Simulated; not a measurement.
**ZnS (F-43m): S_Zn, q = −1**

Wanted: the geometry of S_Zn at charge −1 in ZnS (F-43m), and the states that it brings. We take a cell of 54 host atoms with 1 Zn taken out and 1 S put in.

Program: an electronic-structure code. Level of theory: plane-wave PAW DFT, r2SCAN; relaxation and single points of a defect supercell at fixed charge in a uniform background. Results are calculated unless marked as measured.

### Step 1. The structure

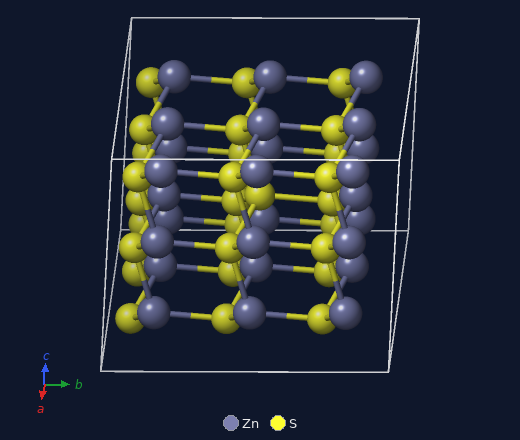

The starting structure, seen slightly off an axis (zinc blue, sulfur yellow).

The cell holds 54 atoms: 26 Zn and 28 S. Cell: a = 11.435 Å, b = 11.435 Å, c = 11.435 Å, α = 60.0°, β = 60.0°, γ = 60.0°. It derives from ZnS (space group F-43m). Nearest the centre at fractional (0.667, 0.333, 0.667): S47 at 0.00 Å, S22 at 2.33 Å, S40 at 2.33 Å, S24 at 2.33 Å, S28 at 2.33 Å, Zn43 at 3.81 Å, Zn35 at 3.81 Å, Zn11 at 3.81 Å. The cell carries charge −1.

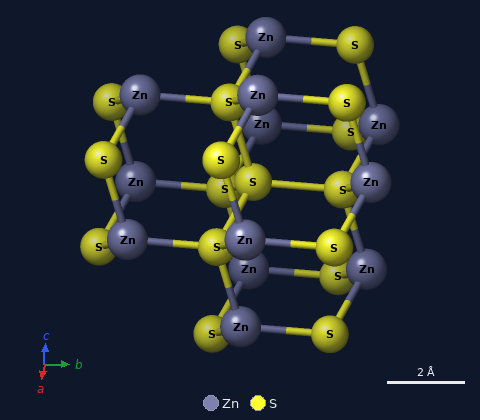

The atoms within 5 Å of the centre.

Screening for the image-charge correction: ε∞ = 6.09, ε0 = 9.21, computed on the host (DFPT, PBEsol, on the r2SCAN cell), and a cell off the functional's own equilibrium shifts the ionic part.

The cell's shortest repeat is 11.4 Å.

The total moment is held at 1 μB.

### Step 2. Geometry, r2SCAN

Each atom starts 0.05 Å or so off its site in a random direction: a symmetric start keeps its symmetry, and would miss off-centre moves and Jahn–Teller distortions. Forces are taken at one point at (¼, ¼, ¼). The cell holds 1 electron more than the neutral one, with a uniform background that keeps it neutral on the whole. The electron count is odd, so at least one spin is unpaired; this run locks the moment at 1 μB.

qm1_M1.relax/input.yaml reads:

```yaml
crystal:
  lattice:
    - [0.0, 8.08548368, 8.08548368]
    - [8.08548368, 0.0, 8.08548368]
    - [8.08548368, 8.08548368, 0.0]
  atoms:
    - { symbol: Zn, position: [0.0, 0.0, 0.0] }
    - { symbol: S, position: [0.25, 0.25, 0.25] }
    - { symbol: Zn, position: [0.0, 0.0, 0.33333333] }
    - { symbol: S, position: [0.25, 0.25, 0.58333333] }
    - { symbol: Zn, position: [0.0, 0.0, 0.66666667] }
    - { symbol: S, position: [0.25, 0.25, 0.91666667] }
    - { symbol: Zn, position: [0.0, 0.33333333, 0.0] }
    - { symbol: S, position: [0.25, 0.58333333, 0.25] }
    - { symbol: Zn, position: [0.0, 0.33333333, 0.33333333] }
    - { symbol: S, position: [0.25, 0.58333333, 0.58333333] }
    - { symbol: Zn, position: [0.0, 0.33333333, 0.66666667] }
    - { symbol: S, position: [0.25, 0.58333333, 0.91666667] }
    - { symbol: Zn, position: [0.0, 0.66666667, 0.0] }
    - { symbol: S, position: [0.25, 0.91666667, 0.25] }
    - { symbol: Zn, position: [0.0, 0.66666667, 0.33333333] }
    - { symbol: S, position: [0.25, 0.91666667, 0.58333333] }
    - { symbol: Zn, position: [0.0, 0.66666667, 0.66666667] }
    - { symbol: S, position: [0.25, 0.91666667, 0.91666667] }
    - { symbol: Zn, position: [0.33333333, 0.0, 0.0] }
    - { symbol: S, position: [0.58333333, 0.25, 0.25] }
    - { symbol: Zn, position: [0.33333333, 0.0, 0.33333333] }
    - { symbol: S, position: [0.58333333, 0.25, 0.58333333] }
    - { symbol: Zn, position: [0.33333333, 0.0, 0.66666667] }
    - { symbol: S, position: [0.58333333, 0.25, 0.91666667] }
    - { symbol: Zn, position: [0.33333333, 0.33333333, 0.0] }
    - { symbol: S, position: [0.58333333, 0.58333333, 0.25] }
    - { symbol: Zn, position: [0.33333333, 0.33333333, 0.33333333] }
    - { symbol: S, position: [0.58333333, 0.58333333, 0.58333333] }
    - { symbol: Zn, position: [0.33333333, 0.33333333, 0.66666667] }
    - { symbol: S, position: [0.58333333, 0.58333333, 0.91666667] }
    - { symbol: Zn, position: [0.33333333, 0.66666667, 0.0] }
    - { symbol: S, position: [0.58333333, 0.91666667, 0.25] }
    - { symbol: Zn, position: [0.33333333, 0.66666667, 0.33333333] }
    - { symbol: S, position: [0.58333333, 0.91666667, 0.58333333] }
    - { symbol: Zn, position: [0.33333333, 0.66666667, 0.66666667] }
    - { symbol: S, position: [0.58333333, 0.91666667, 0.91666667] }
    - { symbol: Zn, position: [0.66666667, 0.0, 0.0] }
    - { symbol: S, position: [0.91666667, 0.25, 0.25] }
    - { symbol: Zn, position: [0.66666667, 0.0, 0.33333333] }
    - { symbol: S, position: [0.91666667, 0.25, 0.58333333] }
    - { symbol: Zn, position: [0.66666667, 0.0, 0.66666667] }
    - { symbol: S, position: [0.91666667, 0.25, 0.91666667] }
    - { symbol: Zn, position: [0.66666667, 0.33333333, 0.0] }
    - { symbol: S, position: [0.91666667, 0.58333333, 0.25] }
    - { symbol: Zn, position: [0.66666667, 0.33333333, 0.33333333] }
    - { symbol: S, position: [0.91666667, 0.58333333, 0.58333333] }
    - { symbol: S, position: [0.66666667, 0.33333333, 0.66666667] }
    - { symbol: S, position: [0.91666667, 0.58333333, 0.91666667] }
    - { symbol: Zn, position: [0.66666667, 0.66666667, 0.0] }
    - { symbol: S, position: [0.91666667, 0.91666667, 0.25] }
    - { symbol: Zn, position: [0.66666667, 0.66666667, 0.33333333] }
    - { symbol: S, position: [0.91666667, 0.91666667, 0.58333333] }
    - { symbol: Zn, position: [0.66666667, 0.66666667, 0.66666667] }
    - { symbol: S, position: [0.91666667, 0.91666667, 0.91666667] }
  host:
    repeats: [3, 3, 3]
    atoms:
      - { symbol: Zn, position: [0.0, 0.0, 0.0] }
      - { symbol: S, position: [0.75, 0.75, 0.75] }
total_charge: -1
basis:
  ecutwfc: 500
  xc_grid: 2
hamiltonian:
  xc: r2scan
  pseudopotentials: { kind: paw, paw: { folder: soft_1 } }
kpoints:
  mp_grid: { grid: [1, 1, 1], shift: [0.25, 0.25, 0.25] }
magnetization:
  spin_polarized: true
  initial_magnetization: 1
  spin_locking: { lock_magnetization: hard }
scf:
  occupations: { method: fixed }
  max_iter: 100
output:
  forces: true
  charged_corrections:
    epsilon: 6.09
    static_epsilon: 9.21
    defect_position: [0.666667, 0.333333, 0.666667]
relax:
  f_tol: 0.02
  max_steps: 80
  random_displacement: { amplitude: 0.05, seed: 6399 }
checkpoint:
  write: "../qm1_M1.relax.run"
  compress: false
  write_wavefunctions: true
  write_every: 100000
```

The run is started by

```console
$ dft run input.yaml --threads 4 --pin off --max-ram 15073MiB --backend cpu --events-out ev --progress --plain --runs-dir out
```

Numbers of over 12 decimals in the logs are rounded to 6 here.

Output:

```text
[... repeated set-up lines and file paths are left out, and long positions are rounded to six places ...]
Warning: This run holds its total moment fixed (magnetization.spin_locking.lock_magnetization: hard) and mixes its density by anderson or broyden (scf.mixing.algorithm, typed or taken by auto). [...]
Engine: dft, aarch64-unknown-linux-gnu
Pseudopotentials: kind: paw
Pseudopotential: Zn, paw, valence charge 12, recommended cutoff 500 eV (meta_gga), soft_1/Zn.paw
Pseudopotential: S, paw, valence charge 6, recommended cutoff 500 eV (meta_gga), soft_1/S.paw
Functional definition: r2SCAN
  parameter k0 = 0.174
  parameter k1 = 0.065
  parameter a1 = 4.9479
  exchange = r2scan_x(k0 = k0, k1 = k1, a1 = a1)
  correlation = r2scan_c
Crystal: 54 atoms, lattice volume = 1057.178 Å³
Basis set: ecut = 500 eV, 26813 PW (Γ), exchange–correlation on 180×180×180 points (8 copies of the dense FFT grid, shifted against one another)
Bands: 295, of which v1, the nominal top of the filled ones, is band 241 counted from 1 (240 counted from 0)
Symmetry: 1 space group operations
k-points: 1
Non-local potential: Zn, projectors of the file, l = 0: 2, l = 1: 2, l = 2: 3, l = 3: 1
Non-local potential: S, projectors of the file, l = 0: 2, l = 1: 2, l = 2: 1
PAW form: soft (Blöchl's): semilocal exchange-correlation on the pseudo side does not see the compensation charge
PAW frozen core: Zn, regenerated for the run's functional (the file was generated under x = pbe(κ = 0.804, μ = 0.219515), c = pbe(β = 0.066725))
PAW frozen core: S, regenerated for the run's functional (the file was generated under x = pbe(κ = 0.804, μ = 0.219515), c = pbe(β = 0.066725))
PAW one-centre angular grid: Zn, 590 points (default); XC on 160 Gauss nodes
PAW one-centre angular grid: S, 302 points (default); XC on 160 Gauss nodes
Initial density: superposition of atomic densities (chi_scale 0.1, normalization cell, long waves kept (reshape's long-wave potential 0.31 eV rms))
Starting moments: Σ|m| = 1 μB on 54 of 54 sites
Initial wavefunctions: pseudopotential atomic-orbital guess
Functional: x = r2scan, c = r2scan; τ floored in thin density (d = 2e-4 eV/Å³)
SCF iter   1: F=—  HF=-111868.383681 eV  |F-HF|=—  |Δ(HF+E_count)|=         —  Δρ=2.62e-2 (↑2.35e-2 ↓2.62e-2)  dr2=3.39e1  dr2_τ=1.54e-1  dr2_m=7.48e-2  M=1.000 μB ∫|m|=1.020 μB  β_m=1.20  ethr=3.10e-3  ⟨swp⟩=5.0  Hψ=2182  notcnv=0  defer=90
preconditioner: auto → Resta (q_TF=auto, 2.393 Å⁻¹)  ε∞=5.5  [insulator: Δε(μ)=0.052 eV  Ē_g=11.785 eV  n_scr=258 (ndim 8)  ℏωp=25.0 eV  f_vac=0.000  ε∞_Penn≈5.5]
spin=Collinear: Resta preconditioning applied to the charge; magnetization (m = ρ↑ − ρ↓) channel mixes plain (no charge-response kernel on spin).
SCF iter   2: F=—  HF=-111866.033064 eV  |F-HF|=—  |Δ(HF+E_count)|=    2.35e0  Δρ=1.49e-2 (↑1.49e-2 ↓1.47e-2)  dr2=6.58e0  dr2_τ=5.01e-2  dr2_m=8.74e-3  M=1.000 μB ∫|m|=1.151 μB  β_m=1.20  ethr=3.10e-3  ⟨swp⟩=3.0  Hψ=1080  notcnv=0  defer=104  κ⁻¹=1.0e0(r=1)
SCF iter   3: F=—  HF=-111865.919594 eV  |F-HF|=—  |Δ(HF+E_count)|=   1.13e-1  Δρ=9.86e-3 (↑9.78e-3 ↓9.86e-3)  dr2=3.09e0  dr2_τ=6.11e-3  dr2_m=2.29e-3  M=1.000 μB ∫|m|=1.226 μB  β_m=1.20  ethr=1.37e-3  ⟨swp⟩=2.0  Hψ=784  notcnv=0  defer=105  κ⁻¹=3.3e-2(r=2)
SCF iter   4: F=—  HF=-111866.060164 eV  |F-HF|=—  |Δ(HF+E_count)|=   1.41e-1  Δρ=4.57e-3 (↑4.57e-3 ↓4.21e-3)  dr2=6.09e-1  dr2_τ=4.09e-3  dr2_m=5.32e-2  M=1.000 μB ∫|m|=2.093 μB  β_m=1.20  ethr=6.42e-4  ⟨swp⟩=3.0  Hψ=978  notcnv=0  defer=104  κ⁻¹=6.0e-3(r=3)
SCF iter   5: F=—  HF=-111866.175679 eV  |F-HF|=—  |Δ(HF+E_count)|=   1.16e-1  Δρ=3.73e-3 (↑3.73e-3 ↓3.35e-3)  dr2=4.68e-1  dr2_τ=1.62e-3  dr2_m=1.85e-2  M=1.000 μB ∫|m|=2.229 μB  β_m=1.20  ethr=1.27e-4  ⟨swp⟩=3.0  Hψ=1132  notcnv=0  defer=105  κ⁻¹=1.1e-3(r=4)
SCF iter   6: F=—  HF=-111866.220705 eV  |F-HF|=—  |Δ(HF+E_count)|=   4.50e-2  Δρ=1.50e-3 (↑1.46e-3 ↓1.50e-3)  dr2=8.24e-2  dr2_τ=2.98e-4  dr2_m=2.08e-3  M=1.000 μB ∫|m|=2.399 μB  β_m=1.20  ethr=9.72e-5  ⟨swp⟩=4.5  Hψ=1410  notcnv=0  defer=105  κ⁻¹=3.6e-4(r=5)
SCF iter   7: F=—  HF=-111866.235390 eV  |F-HF|=—  |Δ(HF+E_count)|=   1.47e-2  Δρ=8.16e-4 (↑5.86e-4 ↓8.16e-4)  dr2=1.63e-2  dr2_τ=7.54e-5  dr2_m=9.99e-4  M=1.000 μB ∫|m|=2.399 μB  β_m=1.20  ethr=1.71e-5  ⟨swp⟩=3.5  Hψ=1511  notcnv=0  defer=105  κ⁻¹=1.8e-4(r=6)
SCF iter   8: F=—  HF=-111866.238981 eV  |F-HF|=—  |Δ(HF+E_count)|=   3.59e-3  Δρ=4.26e-4 (↑4.20e-4 ↓4.26e-4)  dr2=6.52e-3  dr2_τ=2.58e-5  dr2_m=9.00e-5  M=1.000 μB ∫|m|=2.366 μB  β_m=1.20  ethr=3.39e-6  ⟨swp⟩=3.5  Hψ=1460  notcnv=0  defer=105  κ⁻¹=9.1e-5(r=7)
SCF iter   9: F=—  HF=-111866.238765 eV  |F-HF|=—  |Δ(HF+E_count)|=   2.16e-4  Δρ=1.97e-4 (↑1.97e-4 ↓1.68e-4)  dr2=1.12e-3  dr2_τ=5.62e-6  dr2_m=4.19e-5  M=1.000 μB ∫|m|=2.365 μB  β_m=1.20  ethr=1.36e-6  ⟨swp⟩=2.5  Hψ=1052  notcnv=0  defer=105  κ⁻¹=3.7e-5(r=8)
SCF iter  10: F=—  HF=-111866.239053 eV  |F-HF|=—  |Δ(HF+E_count)|=   2.88e-4  Δρ=8.87e-5 (↑8.67e-5 ↓8.87e-5)  dr2=2.94e-4  dr2_τ=1.61e-6  dr2_m=5.93e-6  M=1.000 μB ∫|m|=2.371 μB  β_m=1.20  ethr=2.32e-7  ⟨swp⟩=3.0  Hψ=1450  notcnv=0  defer=105  κ⁻¹=2.8e-5(r=8)
SCF iter  11: F=—  HF=-111866.239145 eV  |F-HF|=—  |Δ(HF+E_count)|=   9.17e-5  Δρ=5.71e-5 (↑5.30e-5 ↓5.71e-5)  dr2=1.10e-4  dr2_τ=4.60e-7  dr2_m=3.16e-6  M=1.000 μB ∫|m|=2.369 μB  β_m=1.20  ethr=6.12e-8  ⟨swp⟩=2.5  Hψ=971  notcnv=0  defer=105  κ⁻¹=1.2e-5(r=8)
SCF iter  12: F=—  HF=-111866.239206 eV  |F-HF|=—  |Δ(HF+E_count)|=   6.14e-5  Δρ=2.77e-5 (↑2.30e-5 ↓2.77e-5)  dr2=2.51e-5  dr2_τ=1.10e-7  dr2_m=7.25e-7  M=1.000 μB ∫|m|=2.368 μB  β_m=1.20  ethr=2.28e-8  ⟨swp⟩=3.0  Hψ=1451  notcnv=0  defer=105  κ⁻¹=2.5e-5(r=8)
SCF iter  13: F=—  HF=-111866.239204 eV  |F-HF|=—  |Δ(HF+E_count)|=   2.14e-6  Δρ=1.42e-5 (↑1.30e-5 ↓1.42e-5)  dr2=5.99e-6  dr2_τ=2.56e-8  dr2_m=1.60e-7  M=1.000 μB ∫|m|=2.368 μB  β_m=1.20  ethr=2.08e-9  ⟨swp⟩=5.0  Hψ=2319  notcnv=0  κ⁻¹=1.1e-5(r=8)
SCF iter  14: F=-111866.239204 eV  HF=-111866.239204 eV  |F-HF|=3.85e-8  |Δ(HF+E_count)|=   2.24e-7  Δρ=8.11e-6 (↑7.69e-6 ↓8.11e-6)  dr2=1.50e-6  dr2_τ=6.05e-9  dr2_m=4.05e-8  M=1.000 μB ∫|m|=2.368 μB  ethr=1.25e-9  ⟨swp⟩=4.0  Hψ=2041  notcnv=0
SCF 1 converged in 14 iterations: F = -111866.239204 eV  dr2 = 1.50e-6
  greatest PAW one-centre occupation: 0.984 electrons in one spin orbital (limit 2), on the Zn atom at site 8 (counted from 0), in its partial waves of l = 2
relax step   1: F+E_penalty+E_count = -111866.23920390 eV  Δ(F+E_penalty+E_count) = +0.000e0 eV  max|allowed force component| = 1.851e0 eV/Å  Δτ_max = 0.0000 Å  (14 SCF iters, dr2 threshold 1.00e-5 eV, accepted)
[...]
SCF iter   6: F=—  HF=-111869.727085 eV  |F-HF|=—  |Δ(HF+E_count)|=   9.41e-7  Δρ=6.97e-6 (↑4.61e-6 ↓6.97e-6)  dr2=1.25e-6  dr2_τ=4.94e-9  dr2_m=3.33e-8  M=1.000 μB ∫|m|=1.161 μB  β_m=1.20  ethr=5.26e-10  ⟨swp⟩=2.5  Hψ=1184  notcnv=0  defer=100  κ⁻¹=7.1e-4(r=5)
SCF iter   7: F=—  HF=-111869.727085 eV  |F-HF|=—  |Δ(HF+E_count)|=   1.64e-7  Δρ=4.61e-6 (↑3.89e-6 ↓4.61e-6)  dr2=7.01e-7  dr2_τ=2.07e-9  dr2_m=5.02e-9  M=1.000 μB ∫|m|=1.161 μB  β_m=1.20  ethr=2.60e-10  ⟨swp⟩=3.0  Hψ=1185  notcnv=0  defer=100  κ⁻¹=1.9e-4(r=6)
SCF iter   8: F=—  HF=-111869.727085 eV  |F-HF|=—  |Δ(HF+E_count)|=   2.90e-8  Δρ=1.55e-6 (↑1.54e-6 ↓1.55e-6)  dr2=6.18e-8  dr2_τ=5.31e-10  dr2_m=1.18e-8  M=1.000 μB ∫|m|=1.161 μB  β_m=1.20  ethr=2.08e-11  ⟨swp⟩=3.0  Hψ=2533  notcnv=0  κ⁻¹=3.9e-5(r=7)
SCF iter   9: F=—  HF=-111869.727085 eV  |F-HF|=—  |Δ(HF+E_count)|=   5.82e-8  Δρ=1.42e-6 (↑5.41e-7 ↓1.42e-6)  dr2=2.40e-8  dr2_τ=1.42e-10  dr2_m=4.40e-9  M=1.000 μB ∫|m|=1.161 μB  β_m=1.20  ethr=1.29e-11  ⟨swp⟩=4.5  Hψ=2042  notcnv=0  κ⁻¹=1.7e-5(r=8)
SCF iter  10: F=—  HF=-111869.727085 eV  |F-HF|=—  |Δ(HF+E_count)|=   1.60e-8  Δρ=8.80e-7 (↑5.26e-7 ↓8.80e-7)  dr2=1.47e-8  dr2_τ=7.77e-11  dr2_m=8.61e-10  M=1.000 μB ∫|m|=1.161 μB  β_m=1.20  ethr=4.99e-12  ⟨swp⟩=4.0  Hψ=1987  notcnv=0  κ⁻¹=7.7e-6(r=8)
SCF iter  11: F=-111869.727085 eV  HF=-111869.727085 eV  |F-HF|=8.73e-10  |Δ(HF+E_count)|=   4.71e-9  Δρ=3.35e-7 (↑3.35e-7 ↓3.35e-7)  dr2=3.57e-9  dr2_τ=2.49e-11  dr2_m=1.07e-10  M=1.000 μB ∫|m|=1.161 μB  ethr=3.05e-12  ⟨swp⟩=4.0  Hψ=1987  notcnv=0
SCF 19 converged in 11 iterations: F = -111869.727085 eV  dr2 = 3.57e-9
relax step  19: F+E_penalty+E_count = -111869.72708544 eV  Δ(F+E_penalty+E_count) = -1.702e-4 eV  max|allowed force component| = 1.397e-2 eV/Å  Δτ_max = 0.0099 Å  (11 SCF iters, accepted)
NSCF: frozen V_eff on 1 k-points
the band table was solved once a step of the walk had ended and its energy, with any forces and stress, was formed, with the checks that follow a solve (2643 applications of the Hamiltonian). They found nothing against the state; [...]
iter 1 solved again at ethr=1.00e-12 eV; its pass at ethr=3.10e-3 eV (dr2=3.59e-9 eV) is discarded
SCF iter   1: F=—  HF=-111869.727085 eV  |F-HF|=—  |Δ(HF+E_count)|=         —  Δρ=3.35e-7 (↑3.35e-7 ↓3.35e-7)  dr2=3.57e-9  dr2_τ=2.49e-11  dr2_m=1.07e-10  M=1.000 μB ∫|m|=1.161 μB  β_m=1.20  ethr=1.00e-12  ⟨swp⟩=2.0  Hψ=2123  notcnv=0
SCF iter   2: F=-111869.727085 eV  HF=-111869.727085 eV  |F-HF|=6.40e-10  |Δ(HF+E_count)|=  6.69e-10  Δρ=2.50e-7 (↑2.50e-7 ↓2.44e-7)  dr2=2.30e-9  dr2_τ=1.16e-11  dr2_m=8.75e-12  M=1.000 μB ∫|m|=1.161 μB  ethr=1.00e-12  ⟨swp⟩=3.0  Hψ=1081  notcnv=0
SCF 20 converged in 2 iterations: F = -111869.727085 eV  dr2 = 2.30e-9
NSCF: frozen V_eff on 1 k-points
the band table was solved once a step of the walk had ended and its energy, with any forces and stress, was formed, with the checks that follow a solve (1808 applications of the Hamiltonian). They found nothing against the state; [...]
SCF converged after 2 iterations
Stability not checked: this state was not tested for a lower state beside it, because the mixer in use, unlike msr1, does not test its closes by its own steps (another_mixer; see scf.mixing.algorithm and scf.lower_state_search)
Magnetization: 1.0000 μB (241.0000 up, 240.0000 down)
Absolute magnetization: 1.1636 μB (∫|ρ↑−ρ↓|, with the PAW one-centre terms)
Spin contamination: 0.0062 ħ² per cell (⟨S²⟩ above its minimum at these occupations)
Per-site moments (μB) at R_I (Å): [(-1.5010887535444336e-5, 0.962036), (0.00190173, 0.957146), (2.5783860063850993e-6, 0.961837), [... 51 left out ...]
Free energy (F): -111869.727085 eV
Harris-Foulkes:  -111869.727085 eV  (|F-HF|=6.40e-10)
Internal energy: -111869.727085 eV  (E = F + TS)
E sigma→0 (E₀):  -111869.727085 eV
Fermi energy:    6.413749 (↑ 6.271349, ↓ 6.413749) eV
--- Per-component energies (eV) ---
  E_band       = -48.891438
  E_kinetic    = 6782.805115
  E_local      = -59738.977783  (includes V_loc(G=0)·N_el)
  E_nonlocal   = 22456.958275
  E_hartree    = 22872.033786
  E_xc         = -4181.607440
  E_vxc        = -3846.264739  (∫ρ·V_xc dr)
  E_paw        = -67105.824912  (= ΣΔE_a)
  E_vpaw       = -11634.194852  (= ΣTr[D̂ρ^β])
  E_aug_tail   = 0.001836  (compensation charges beyond the density's cutoff)
  E_vtau       = 186.713574  (kinetic-family band-sum trace: ∫τ·v_τ [+ j·A + Jᵃ·Aᵃ] dr)
  E_ewald      = -32947.294456
  E_core_change = -7.821507  (= ΣΔE_core)
  E_smearing   = -0.000000  (= −TS)
  E_closure    = -0.000000  (closes the sum)
  E_deformation_potential = -11.912295  (in the stress; not in F)
  Σ components = -111869.727085   (vs F -111869.727085, Δ=0.00e0)
--- Forces (eV/Å), atoms counted from 1 ---
  atom   1  Zn     0.00024704    -0.00055135     0.00044198
  atom   2  S      0.00422235    -0.00123185    -0.00441612
  [... 8 atoms left out ...]
  atom  11  Zn     0.00377086     0.00586736     0.00145781
  [... 10 atoms left out ...]
  atom  22  S     -0.00177713    -0.00505991    -0.00036313
  [... 1 atom left out ...]
  atom  24  S      0.00070251    -0.00132003    -0.00911624
  atom  25  Zn    -0.00478001     0.00709838     0.00237450
  [... 2 atoms left out ...]
  atom  28  S      0.00447292    -0.00868354     0.00349681
  [... 6 atoms left out ...]
  atom  35  Zn    -0.00193047     0.00247516    -0.00435063
  [... 4 atoms left out ...]
  atom  40  S      0.01049548    -0.00020341    -0.00812170
  [... 2 atoms left out ...]
  atom  43  Zn    -0.00858041    -0.00514213     0.00799339
  [... 3 atoms left out ...]
  atom  47  S     -0.00426970     0.01397190     0.01086356
  [... 5 atoms left out ...]
  atom  53  Zn     0.00281791     0.00319074     0.00115662
  [... 1 atom left out ...]
  max |Σ_I F_I| component: 1.22e-3 eV/Å
--- Charged-cell corrections in eV (Makov–Payne, q = -1.000 e, ε = 9.210) ---
  F (periodic)     = -111869.727085  (uncorrected; the corrections below are reported, never added to it)
  E_corr1          = +0.221642  (monopole, q²α_M/2εL)
  F Makov-Payne    = -111869.505443  (F + E_corr1; no measured alignment; for a localised charge, not one spread in a band: unchecked)
  no potential alignment in this run, which stands beside a crystal: run the host's input off dft write-host-input, and read the two finished runs by dft place-levels (neither reads a slab, a wire or a sheet, whose cell leaves a vacuum)
--- Band table (eV) ---
  k-point 0 ↑: bands = ["-8.7916", "-8.0325", "-7.7019", "-7.5832", [... 287 left out ...] "12.7000", "12.8535", "12.8714", "12.9620"]
  k-point 0 ↓: bands = ["-8.5353", "-8.0067", "-7.6936", "-7.5651", [... 287 left out ...] "12.7079", "12.8580", "12.8787", "12.9698"]
--- Relaxed structure (19 steps of the walk, 17 accepted, 0 SCFs on fresh bases) ---
  F+E_penalty+E_count = -111869.72708544 eV   max|allowed force component| = 1.397e-2 eV/Å
  atoms:
    - { symbol: Zn, position: [-0.002587, 0.001752, -0.001375] }
    - { symbol: S, position: [0.251140, 0.249537, 0.248303] }
    [... 8 atoms left out ...]
    - { symbol: Zn, position: [0.003000, 0.334387, 0.664706] }
    [... 10 atoms left out ...]
    - { symbol: S, position: [0.582985, 0.253067, 0.583410] }
    [... 1 atom left out ...]
    - { symbol: S, position: [0.560893, 0.243698, 0.959078] }
    - { symbol: Zn, position: [0.318052, 0.340489, 0.000335] }
    [... 2 atoms left out ...]
    - { symbol: S, position: [0.583970, 0.576922, 0.584917] }
    [... 6 atoms left out ...]
    - { symbol: Zn, position: [0.339467, 0.662822, 0.661216] }
    [... 4 atoms left out ...]
    - { symbol: S, position: [0.951003, 0.245809, 0.561839] }
    [... 2 atoms left out ...]
    - { symbol: Zn, position: [0.665759, 0.335993, 0.007918] }
    [... 3 atoms left out ...]
    - { symbol: S, position: [0.717961, 0.292995, 0.739774] }
    [... 5 atoms left out ...]
    - { symbol: Zn, position: [0.663617, 0.661993, 0.664222] }
    [... 1 atom left out ...]
```

It took 22 min on 4 threads of Arm Neoverse V2, shared host; peak memory 4.9 GiB.

(Continued in part 2 of 2.)

[Logs are printed without paths, hosts, clocks, repeated set-up lines and the standing remarks that a program may print on its own settings, such as how far it seeks lower states.]

[Hosts, paths, dates, database ids (printed as entryN), source tags and the programs' standing remarks are cut or masked in the printed files.]

[A defect's name tells the site on which it was built; relaxed atoms can leave that site.]

[For some hosts the program warned that the k-mesh of the response run may be too coarse for force constants and the static dielectric constant; such warnings are not shown here.]
